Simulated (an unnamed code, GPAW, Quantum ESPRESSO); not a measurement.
# Simulated XPS, UPS and emission spectra of TiS2, part 8 of 8

Wanted: projected DOS of TiS2, weighted into photoemission and X-ray emission spectra, at several levels of theory.

unnamed code, Quantum ESPRESSO 7.5 and GPAW 26.7.0; DFT, PBEsol, plane-wave PAW, default files, scalar-relativistic (the session's first sound run).

So far. Step 5 (Quantum ESPRESSO: self-consistent run): The run ends at a pressure of -3.04 GPa, with forces up to 0.27 eV/Å. Step 8 (Quantum ESPRESSO: bands): Of the bands kept, 6 cross the Fermi level on this path.

## 10. GPAW with atomic orbitals

This step: DFT, PBEsol, PAW datasets of GPAW, numerical atomic orbitals (LCAO), scalar-relativistic (GPAW 26.7.0).

An atomic-orbital basis pays off in large cells; this run shows what it costs in accuracy.

run.py reads:

```python
import json
import numpy as np
from ase import Atoms
from ase.parallel import paropen
from gpaw import GPAW, PW, FermiDirac, Mixer, MixerDif, setup_paths

setup_paths.insert(0, '.')
atoms = Atoms(['Ti', 'Ti', 'Ti', 'S', 'S', 'S', 'S', 'S', 'S'],
              cell=[[3.42053, 0.0, 0.0], [-1.710265, 2.962266, 0.0], [0.0, 0.0, 20.182872]],
              scaled_positions=[[0.0, 0.0, 0.145561], [0.0, 0.0, 0.854439], [0.0, 0.0, 0.5], [0.666667, 0.333333, 0.429805], [0.666667, 0.333333, 0.075568], [0.666667, 0.333333, 0.784249], [0.333333, 0.666667, 0.215751], [0.333333, 0.666667, 0.924432], [0.333333, 0.666667, 0.570195]],
              pbc=(True, True, True))
params = dict(mode='lcao',
              xc='PBEsol',
              kpts={'size': (12, 12, 2), 'gamma': True},
              occupations=FermiDirac(0.05),
              nbands=-22,
              maxiter=200,
              txt='gs.txt',
              basis='dzp',
              h=0.2)
atoms.calc = calc = GPAW(**params)
atoms.get_potential_energy()
ef = calc.get_fermi_level()
nk, ns = len(calc.get_ibz_k_points()), calc.get_number_of_spins()
out = dict(free=atoms.get_potential_energy(force_consistent=True), ef=ef, nel=calc.get_number_of_electrons(), cell=atoms.cell[:], frac=atoms.get_scaled_positions(wrap=False),
           eig=[[calc.get_eigenvalues(k, s) for k in range(nk)] for s in range(ns)], forces=atoms.get_forces(apply_constraint=False))
dense = calc.fixed_density(kpts={'size': (18, 18, 4), 'gamma': True}, txt='dos.txt')
out['eig_dense'] = [[dense.get_eigenvalues(k, s) for k in range(len(dense.get_ibz_k_points()))] for s in range(ns)]
dos = dense.dos(shift_fermi_level=False)
e = ef + np.arange(-28, 12, 0.05)
out['e'], out['dos'] = e - ef, dos.raw_dos(e, width=0.1)
kpts = [[0.0, 0.0, 0.0], [0.05, 0.0, 0.0], [0.1, 0.0, 0.0], [0.15, 0.0, 0.0], ..., [0.333333, 0.333333, 0.0]]  # list cut here
bands = calc.fixed_density(kpts=kpts, symmetry='off', txt='bands.txt')
out['band_e'] = [[bands.get_eigenvalues(k, s) for k in range(len(kpts))] for s in range(ns)]
with paropen('out.json', 'w') as f:
    json.dump(out, f, default=lambda a: a.tolist())
```

Command:

```
$ gpaw-setup -f PBEsol Ti > setup.log
$ gpaw-setup -f PBEsol S > setup.log
$ OMP_NUM_THREADS=1 mpirun -n 4 gpaw python run.py > run.log
```

Numbers of over 12 decimals in the logs are rounded to 6 here.

Log:

```text
__  _  _
 | _ |_)|_||  |
 |__||  | ||/\| - 26.7.0

units:  Angstrom and eV
cores:  4
OpenMP: True

Versions:

Paths:

Git-hashes:

OMP_NUM_THREADS: 1

Environment variables:
  GPAW_CPUPY:          False
  GPAW_DEBUG:          False
  GPAW_MPI_BACKEND:    cgpaw
  GPAW_MPI_OPTIONS:    None
  GPAW_NO_C_EXTENSION: False
  GPAW_NO_GPU_MPI:     False
  GPAW_TRACE:          False
  GPAW_USE_GPUS:       False

Input parameters:
  mode=LCAO(),
  basis={'default': 'dzp'},
  h=0.2,
  kpts=MonkhorstPack(size=(12, 12, 2), gamma=True),
  maxiter=200,
  nbands=-22,
  occupations=Occupations(name='fermi-dirac', width=0.05, fixmagmom=False),
  xc=XC(name='PBEsol')

         S

       Ti
            S

         S

       Ti
            S

         S

       Ti

            S

Atoms  # Å, Bohr magnetons
|   | symbol |         x |        y |         z |    initial magnetic moments |
|---|--------|-----------|----------|-----------|-----------------------------|
| 0 |     Ti |  0.000000 | 0.000000 |  2.937839 | ( 0.0000,  0.0000,  0.0000) |
| 1 |     Ti |  0.000000 | 0.000000 | 17.245033 | ( 0.0000,  0.0000,  0.0000) |
| 2 |     Ti |  0.000000 | 0.000000 | 10.091436 | ( 0.0000,  0.0000,  0.0000) |
| 3 |      S |  1.710267 | 0.987421 |  8.674699 | ( 0.0000,  0.0000,  0.0000) |
| 4 |      S |  1.710267 | 0.987421 |  1.525179 | ( 0.0000,  0.0000,  0.0000) |
| 5 |      S |  1.710267 | 0.987421 | 15.828397 | ( 0.0000,  0.0000,  0.0000) |
| 6 |      S | -0.000002 | 1.974845 |  4.354475 | ( 0.0000,  0.0000,  0.0000) |
| 7 |      S | -0.000002 | 1.974845 | 18.657693 | ( 0.0000,  0.0000,  0.0000) |
| 8 |      S | -0.000002 | 1.974845 | 11.508173 | ( 0.0000,  0.0000,  0.0000) |

Unit cell  # Å
| periodic |         x |        y |         z |   lengths |     angles |
|----------|-----------|----------|-----------|-----------|------------|
|      yes |  3.420530 | 0.000000 |  0.000000 |  3.420530 |  90.000000 |
|      yes | -1.710265 | 2.962266 |  0.000000 |  3.420530 |  90.000000 |
|      yes |  0.000000 | 0.000000 | 20.182872 | 20.182872 | 119.999999 |

Number of symmetries: 2
Symmetry operations  # r_c * U_cc + t_c -> r_c
|   | kind |            matrix            |
|---|------|------------------------------|
| 0 |  E   |  1, 0, 0,  0, 1, 0,  0, 0, 1 |
| 1 |  i   | -1, 0, 0,  0,-1, 0,  0, 0,-1 |

BZ-sampling:
  Number of BZ points: 288
  Number of IBZ points: 148

  Monkhorst-Pack size: [12, 12, 2]
  Monkhorst-Pack shift: [0.041667, 0.041667, 0.25]

K-points  # in reciprocal-cell coordinates
|     |                                coordinates |     weight |
|-----|--------------------------------------------|------------|
|   0 | ( -0.00000000,  -0.00000000,   0.00000000) | 0.00347222 |
|   1 | ( -0.00000000,  -0.00000000,   0.50000000) | 0.00347222 |
|   2 | ( -0.00000000,   0.08333333,   0.00000000) | 0.00694444 |
|   3 | ( -0.00000000,   0.08333333,   0.50000000) | 0.00694444 |
|   4 | ( -0.00000000,   0.16666667,   0.00000000) | 0.00694444 |
|   5 | ( -0.00000000,   0.16666667,   0.50000000) | 0.00694444 |
|   6 | ( -0.00000000,   0.25000000,   0.00000000) | 0.00694444 |
|   7 | ( -0.00000000,   0.25000000,   0.50000000) | 0.00694444 |
|   8 | ( -0.00000000,   0.33333333,   0.00000000) | 0.00694444 |
|   9 | ( -0.00000000,   0.33333333,   0.50000000) | 0.00694444 |
| ... |                                            |            |
| 147 | (  0.50000000,   0.50000000,   0.50000000) | 0.00347222 |

basis functions: 165
Spin-components: 1 (collinear spins)
Bands:           58
Projectors:      48
Spin-degeneracy: 2
Datatype:        <class 'complex'>

  Storage: CPU
  Wave functions: 22_661_760 bytes (5_665_440 per core)

Parallelization:
  kpt:    4
  domain: 1
  band:   1

Density:
  Valence electrons: 72.0
  Components: 1
  Grid points: [ 16  16 100]
  Charge: 0.0  # |e|

Potential:
  Grid points: [ 16  16 100]

species:
  Ti:
    name:    Titanium
    Z:       22.0
    valence: 12
    core:    10
    charge:  0.0  # [|e|]
    compensation charges:
      type: gauss
      rc: 0.38  # [Å]
      lmax: 2
    cutoffs:
      filter: 2.23  # [Å]
      core: 1.02  # [Å]
    projectors
    | kind |    occ | energy [eV] | rcut [Å] |
    |------|--------|-------------|----------|
    |   3s |  2.000 |     -62.441 |    1.270 |
    |   4s |  2.000 |      -4.477 |    1.270 |
    |   3p |  6.000 |     -38.776 |    1.058 |
    |   4p |  0.000 |      -1.449 |    1.058 |
    |   3d |  2.000 |      -4.275 |    1.058 |
    |    d |        |      22.937 |    1.058 |

    LCAO basis set for Ti:
      Name: dzp
      File: Ti.dzp.basis.gz
      Number of radial functions: 11
      Number of spherical harmonics: 29
        l=0, rc=3.4375 Bohr: 3s-sz confined orbital
        l=0, rc=9.9062 Bohr: 4s-sz confined orbital
        l=1, rc=3.8906 Bohr: 3p-sz confined orbital
        l=1, rc=13.1094 Bohr: 4p-sz confined orbital
        l=2, rc=6.6250 Bohr: 3d-sz confined orbital
        l=0, rc=2.1406 Bohr: 3s-dz split-valence wave
        l=0, rc=6.0156 Bohr: 4s-dz split-valence wave
        l=1, rc=2.3125 Bohr: 3p-dz split-valence wave
        l=1, rc=8.1094 Bohr: 4p-dz split-valence wave
        l=2, rc=3.8594 Bohr: 3d-dz split-valence wave
        l=1, rc=9.9062 Bohr: p-type Gaussian polarization
      Number of RI-basis functions 0

  S:
    name:    Sulfur
    Z:       16.0
    valence: 6
    core:    10
    charge:  0.0  # [|e|]
    compensation charges:
      type: gauss
      rc: 0.24  # [Å]
      lmax: 2
    cutoffs:
      filter: 1.77  # [Å]
      core: 1.66  # [Å]
    projectors
    | kind |    occ | energy [eV] | rcut [Å] |
    |------|--------|-------------|----------|
    |   3s |  2.000 |     -17.192 |    0.974 |
    |   3p |  4.000 |      -6.978 |    0.979 |
    |    s |        |      10.020 |    0.974 |
    |    p |        |      20.234 |    0.979 |
    |    d |        |       0.000 |    0.900 |

    LCAO basis set for S:
      Name: dzp
      File: S.dzp.basis.gz
      Number of radial functions: 5
      Number of spherical harmonics: 13
        l=0, rc=5.5156 Bohr: 3s-sz confined orbital
        l=1, rc=6.9375 Bohr: 3p-sz confined orbital
        l=0, rc=3.0469 Bohr: 3s-dz split-valence wave
        l=1, rc=3.9375 Bohr: 3p-dz split-valence wave
        l=2, rc=6.9375 Bohr: d-type Gaussian polarization
      Number of RI-basis functions 0

Reference energy: -134634.438922  # eV

eigensolver:
  <gpaw.new.lcao.eigensolver.LCAOEigensolver object at 0x702c6a52180>
density mixing:
  MSR1-Mixer
  Pratt-step length: 0.05
  Maximum mixing coefficient: 0.75
  Old densities: 10
  SVD Regularization: 0.005
[...]
BZ-sampling:
  Number of BZ points: 288
  Number of IBZ points: 148

  Monkhorst-Pack size: [12, 12, 2]
  Monkhorst-Pack shift: [0.041667, 0.041667, 0.25]

K-points  # in reciprocal-cell coordinates
|     |                                coordinates |     weight |
|-----|--------------------------------------------|------------|
|   0 | ( -0.00000000,  -0.00000000,   0.00000000) | 0.00347222 |
|   1 | ( -0.00000000,  -0.00000000,   0.50000000) | 0.00347222 |
|   2 | ( -0.00000000,   0.08333333,   0.00000000) | 0.00694444 |
|   3 | ( -0.00000000,   0.08333333,   0.50000000) | 0.00694444 |
|   4 | ( -0.00000000,   0.16666667,   0.00000000) | 0.00694444 |
|   5 | ( -0.00000000,   0.16666667,   0.50000000) | 0.00694444 |
|   6 | ( -0.00000000,   0.25000000,   0.00000000) | 0.00694444 |
|   7 | ( -0.00000000,   0.25000000,   0.50000000) | 0.00694444 |
|   8 | ( -0.00000000,   0.33333333,   0.00000000) | 0.00694444 |
|   9 | ( -0.00000000,   0.33333333,   0.50000000) | 0.00694444 |
| ... |                                            |            |
| 147 | (  0.50000000,   0.50000000,   0.50000000) | 0.00347222 |

basis functions: 165
Spin-components: 1 (collinear spins)
Bands:           58
Projectors:      48
Spin-degeneracy: 2
Datatype:        <class 'complex'>

  Storage: CPU
  Wave functions: 22_661_760 bytes (5_665_440 per core)

Parallelization:
  kpt:    4
  domain: 1
  band:   1

Density:
  Valence electrons: 72.0
  Components: 1
  Grid points: [ 16  16 100]
  Charge: 0.0  # |e|

Potential:
  Grid points: [ 16  16 100]

species:
  Ti:
    name:    Titanium
    Z:       22.0
    valence: 12
    core:    10
    charge:  0.0  # [|e|]
    compensation charges:
      type: gauss
      rc: 0.38  # [Å]
      lmax: 2
    cutoffs:
      filter: 2.23  # [Å]
      core: 1.02  # [Å]
    projectors
    | kind |    occ | energy [eV] | rcut [Å] |
    |------|--------|-------------|----------|
    |   3s |  2.000 |     -62.441 |    1.270 |
    |   4s |  2.000 |      -4.477 |    1.270 |
    |   3p |  6.000 |     -38.776 |    1.058 |
    |   4p |  0.000 |      -1.449 |    1.058 |
    |   3d |  2.000 |      -4.275 |    1.058 |
    |    d |        |      22.937 |    1.058 |

    LCAO basis set for Ti:
      Name: dzp
      File: Ti.dzp.basis.gz
      Number of radial functions: 11
      Number of spherical harmonics: 29
        l=0, rc=3.4375 Bohr: 3s-sz confined orbital
        l=0, rc=9.9062 Bohr: 4s-sz confined orbital
        l=1, rc=3.8906 Bohr: 3p-sz confined orbital
        l=1, rc=13.1094 Bohr: 4p-sz confined orbital
        l=2, rc=6.6250 Bohr: 3d-sz confined orbital
        l=0, rc=2.1406 Bohr: 3s-dz split-valence wave
        l=0, rc=6.0156 Bohr: 4s-dz split-valence wave
        l=1, rc=2.3125 Bohr: 3p-dz split-valence wave
        l=1, rc=8.1094 Bohr: 4p-dz split-valence wave
        l=2, rc=3.8594 Bohr: 3d-dz split-valence wave
        l=1, rc=9.9062 Bohr: p-type Gaussian polarization
      Number of RI-basis functions 0

  S:
    name:    Sulfur
    Z:       16.0
    valence: 6
    core:    10
    charge:  0.0  # [|e|]
    compensation charges:
      type: gauss
      rc: 0.24  # [Å]
      lmax: 2
    cutoffs:
      filter: 1.77  # [Å]
      core: 1.66  # [Å]
    projectors
    | kind |    occ | energy [eV] | rcut [Å] |
    |------|--------|-------------|----------|
    |   3s |  2.000 |     -17.192 |    0.974 |
    |   3p |  4.000 |      -6.978 |    0.979 |
    |    s |        |      10.020 |    0.974 |
    |    p |        |      20.234 |    0.979 |
    |    d |        |       0.000 |    0.900 |

    LCAO basis set for S:
      Name: dzp
      File: S.dzp.basis.gz
      Number of radial functions: 5
      Number of spherical harmonics: 13
        l=0, rc=5.5156 Bohr: 3s-sz confined orbital
        l=1, rc=6.9375 Bohr: 3p-sz confined orbital
        l=0, rc=3.0469 Bohr: 3s-dz split-valence wave
        l=1, rc=3.9375 Bohr: 3p-dz split-valence wave
        l=2, rc=6.9375 Bohr: d-type Gaussian polarization
      Number of RI-basis functions 0

Reference energy: -134634.438922  # eV

eigensolver:
  <gpaw.new.lcao.eigensolver.LCAOEigensolver object at 0x702c6b88050>
density mixing:
  MSR1-Mixer
  Pratt-step length: 0.05
  Maximum mixing coefficient: 0.75
  Old densities: 10
  SVD Regularization: 0.005
  Good broyden scale: 1.0
  Trust region scale: 1.0
  Backstep threshold: 4.0
  History deletion threshold: 6.0
  Fourier metric: weight=20.0, sigma=0.015

occupation numbers:
  Fermi-Dirac:
    width: 0.0500  # eV

FastPoissonSolver using
    Stencil: 8*3+1=25 point O(h^6) finite-difference Laplacian
    FFT axes: [np.int64(0), np.int64(1), np.int64(2)]
    FST axes: []

xc functional:
  name: PBEsol with 2 nearest neighbor stencil
interpolation: tri-quintic # 5. degree polynomial

convergence criteria:
- Maximum [total energy] change in last 3 cyles: 0.0005 eV / valence electron
- Maximum integral of absolute [dens]ity change: 0.0001 electrons / valence electron
- Maximum integral of absolute [eigenst]ate change: 4e-08 eV^2 / valence electron
maximum number of iterations: 200

SCF iterations
|iter     |      energy | eigst |  dens |
|---------|-------------|-------|-------|
|iter:   1|  -59.718644 |      c|       |
|iter:   2|  -59.051188 |      c| -1.16 |
|iter:   3|  -57.823548 |      c| -1.21 |
|iter:   4|  -57.817127 |      c| -1.59 |
|iter:   5|  -58.055685 |      c| -1.82 |
|iter:   6|  -57.886103 |      c| -1.73 |
|iter:   7|  -57.808611 |      c| -1.95 |
|iter:   8|  -57.797833 |      c| -2.29 |
|iter:   9|  -57.791912c|      c| -2.54 |
|iter:  10|  -57.791379c|      c| -2.93 |
|iter:  11|  -57.791347c|      c| -3.38 |
|iter:  12|  -57.791306c|      c| -3.59 |
|iter:  13|  -57.791293c|      c| -4.11c|

Converged in 13 steps
Energy contributions relative to reference atoms: (reference = -134634.438922)

Energy contributions:
  Kinetic:          60.920198
  Coulomb:         -68.631371
  Zero:              0.982822
  External:          0.000000
  Xc:              -51.057666
  Entropy:          -0.010550
  Spinorbit:         0.000000
  ----------------------------
  Free energy:     -57.796568
  Extrapolated:    -57.791293

dipole moment: (-16.443803, -28.481503, 0.000000)  # |e|*Ang

Fermi level: 3.961
Eigenvalues  # (at kpt = [-0.000, -0.000, 0.000])
| band index |      eig [eV] | occ [0-2] |
|------------|---------------|-----------|
|          0 |       -53.477 |     2.000 |
|        ... |               |           |
|         22 |         1.144 |     2.000 |
|         23 |         1.155 |     2.000 |
|         24 |         1.156 |     2.000 |
|         25 |         1.157 |     2.000 |
|         26 |         1.158 |     2.000 |
|         27 |         2.181 |     2.000 |
|         28 |         2.554 |     2.000 |
|         29 |         3.244 |     2.000 |
|         30 |         3.983 |     0.782 |
|         31 |         3.985 |     0.772 |
|         32 |         4.017 |     0.491 |
|         33 |         4.019 |     0.483 |
|         34 |         4.033 |     0.383 |
|         35 |         4.034 |     0.377 |
|         36 |         4.377 |     0.000 |
|         37 |         4.377 |     0.000 |
|        ... |               |           |
|         57 |        12.418 |     0.000 |

No gap
No difference between direct/indirect transitions

Forces  # eV/Ang
|        x |        y |        z |
|----------|----------|----------|
| -0.00006 |  0.00003 |  0.00108 |  # Ti   0
|  0.00006 | -0.00003 | -0.00108 |  # Ti   1
|  0.00000 |  0.00000 |  0.00000 |  # Ti   2
| -0.00076 |  0.00041 |  0.06644 |  # S    3
| -0.00074 |  0.00040 | -0.05089 |  # S    4
| -0.00076 |  0.00041 |  0.03099 |  # S    5
|  0.00076 | -0.00041 | -0.03099 |  # S    6
|  0.00074 | -0.00040 |  0.05089 |  # S    7
|  0.00076 | -0.00041 | -0.06644 |  # S    8

```

Numbers from this step:

* free energy: -57.7966 eV
* Fermi energy: 3.961 eV
* DOS at the Fermi level: 0.831 states/eV/cell

Electronic bands along the path, in eV, zero at the Fermi level; # counts the bands kept:

```csv
point,#21,#22,#23,#24,#25,#26,#27,#28
Γ,0.06,0.06,0.07,0.07,0.41,0.42,0.42,0.43
M,-1.62,-1.48,-1.42,-1.37,0.02,0.06,0.15,1.44
K,-2.38,-2.38,-2.30,-2.29,1.07,1.07,1.08,1.52
Γ,0.06,0.06,0.07,0.07,0.41,0.42,0.42,0.43
A,0.06,0.06,0.07,0.07,0.41,0.42,0.43,0.43
L,-1.61,-1.48,-1.42,-1.37,0.01,0.07,0.15,1.44
H,-2.38,-2.38,-2.29,-2.29,1.07,1.07,1.08,1.52
A,0.06,0.06,0.07,0.07,0.41,0.42,0.43,0.43
jump to L,-1.61,-1.48,-1.42,-1.37,0.01,0.07,0.15,1.44
M,-1.62,-1.48,-1.42,-1.37,0.02,0.06,0.15,1.44
jump to H,-2.38,-2.38,-2.29,-2.29,1.07,1.07,1.08,1.52
K,-2.38,-2.38,-2.30,-2.29,1.07,1.07,1.08,1.52
```

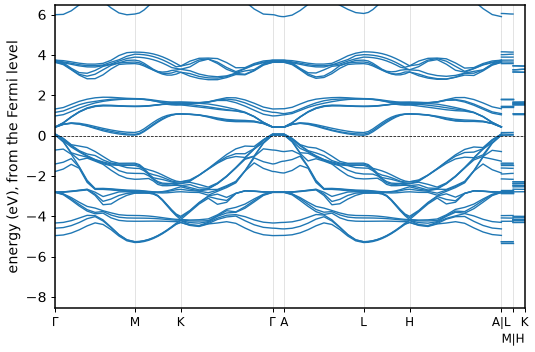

Electronic bands along the path.

The DOS has structure finer than the step of the table below, so its rows give means over 1 eV, whole bins alone (the curve runs from -14.8 to 6.1 eV). Peaks (eV: height): -11.9: 22.3, -4.1: 13.3, -2.8: 24.2, -1.6: 9.78, 0.7: 9.88, 1.5: 22.5, 3.5: 11.9.

The DOS by E, zero at the Fermi level; means over each step:

```csv
E (eV),DOS (states/eV/cell)
-14,0.140
-13,2.31
-12,9.55
-11,0
-10,0
-9,0
-8,0
-7,0
-6,2.0e-4
-5,3.04
-4,8.64
-3,11.6
-2,7.38
-1,4.96
0,2.43
1,8.78
2,7.19
3,7.02
4,4.98
5,0
```

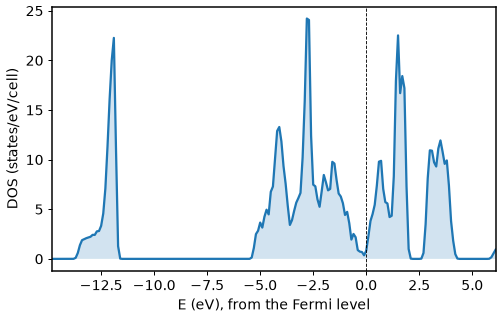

DOS, plotted against E.

## 11. One cell, several programs

Each program ran the same cell and functional with its own potentials and basis. Levels are from each run's zero of energy. The LCAO run uses a double-zeta polarised basis, which isn't converged: its levels can miss those of plane waves by tenths of an eV or more, filled ones included.

```csv
quantity,unnamed code,QE,GPAW,GPAW LCAO
```

## 12. What came out

| Quantity | Value |
| --- | --- |
| least gap on the mesh and the path | under 0.05 eV or none |
| strongest listed peak within 13 eV of the zero, at 1486.7 eV | 11.9 eV binding, mostly S 3s |
| strongest listed peak within 13 eV of the zero, at 21.2 eV | 2.7 eV binding, mostly Ti 3d |
| Ti 3d centre of the filled part | -3.67 eV (2.7 states an atom) |
| PBEsol (31 s on 4 threads) | no clear gap, highest Al Kα peak within 13 eV at 11.9 eV (S 3s) |
| +U (28 s on 4 threads) | gap 0.55 eV, highest Al Kα peak within 13 eV at 12.0 eV (S 3s) |
| LDA (24 s on 4 threads) | no clear gap, highest Al Kα peak within 13 eV at 11.9 eV (S 3s) |
| qe | no clear gap, highest Al Kα peak within 13 eV at 11.9 eV (S 3s) |

**Reading.** TiS2 is without a gap at the base level, and its valence spectrum changes with photon energy as the shells' cross sections do. At 21.2 eV the valence spectrum has its highest listed peaks within 10.4 eV at 1.5 eV (S 3p), 2.7 eV (Ti 3d) and 4.0 eV (S 3p). At 1486.7 eV the valence spectrum has its highest listed peaks within 13 eV at 2.7 eV (S 3p), 4.0 eV (S 3p) and 11.9 eV (S 3s). The shell named is the one with most of the intensity, cross sections included, not always the one with most states there. In the main run, from 1486.7 eV towards hard X-rays the S 3s share grows by 23 points, as its cross section falls more slowly with photon energy than those of the shells it gains on. At 21.2 eV the area is led by S 3p (63 %), at 5950 eV by S 3s (82 %), a shell that the model's window at 21.2 eV leaves out. Kohn–Sham levels aren't quasiparticle energies, so peak positions are approximate. Each run has its own recipe for the spectra (widths, photon energies, in some runs the light), so peak heights and places can differ between runs for that reason too. The run has no spin polarisation and ends without a clear gap; a semilocal functional can close a small gap by letting bands overlap. The structure comes from a computed Materials Project entry, not from a measurement.

[Logs are printed without paths, hosts, clocks, repeated set-up lines and the standing remarks that a program may print on its own settings, such as how far it seeks lower states.]

[Hosts, paths, dates, database ids (printed as entryN), source tags and the programs' standing remarks are cut or masked in the printed files.]

[Maps of the electrostatic potential energy from the unnamed code leave out the sawtooth potential of an applied field or a dipole correction, so their vacuum need not be flat; work functions include it.]

[Peak lists hold at most the 14 tallest peaks of each spectrum; further lines can be left out.]
